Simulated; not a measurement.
# Neighbours in Bi, shell by shell

Bi, hexagonal, space group P6₃/mmc (No. 194), a = 4.282 Å and c = 4.198 Å. The picture shows the structure after relaxing cell and atoms with PBEsol.

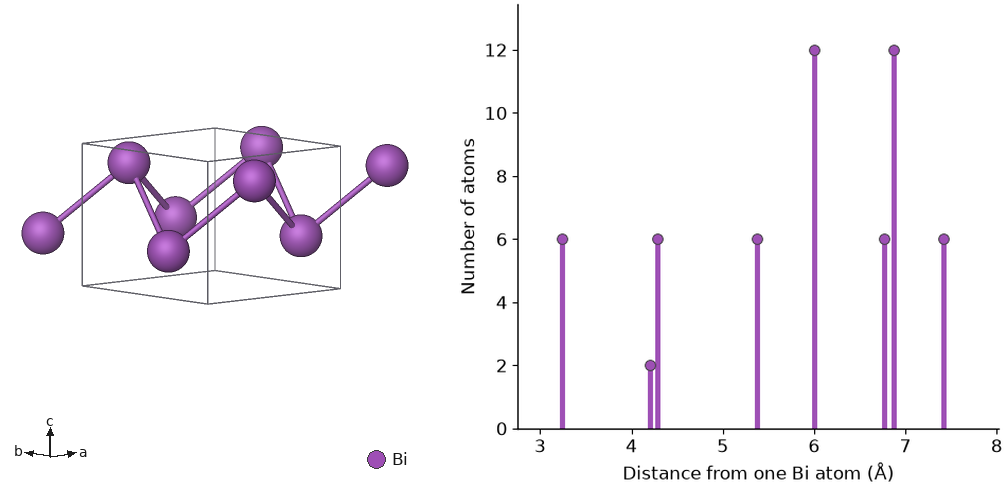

Counting outward from one Bi, the atoms come in shells: 6 Bi at 3.24 Å, 2 Bi at 4.20 Å, 6 Bi at 4.28 Å and 6 Bi at 5.37 Å. A pair distribution function has its peaks at these distances, each broadened by the atoms' motion.

```
distance (Å)  element  atoms
       3.243       Bi      6
       4.198       Bi      2
       4.282       Bi      6
       5.372       Bi      6
       5.997       Bi     12
       6.765       Bi      6
       6.870       Bi     12
       7.417       Bi      6
```

Bi normally takes another structure (R3̄m).

The underlying crystal structure is not the ambient form of Bi, or its cell was measured under non-ambient conditions.

Cost of the run (cell relaxation, PBEsol, Bi, 2 atoms, k-mesh 15×15×12, cutoff 420 eV): 2.7 s of wall time on 8 threads of AMD EPYC 9R45 (Zen 5), shared host.
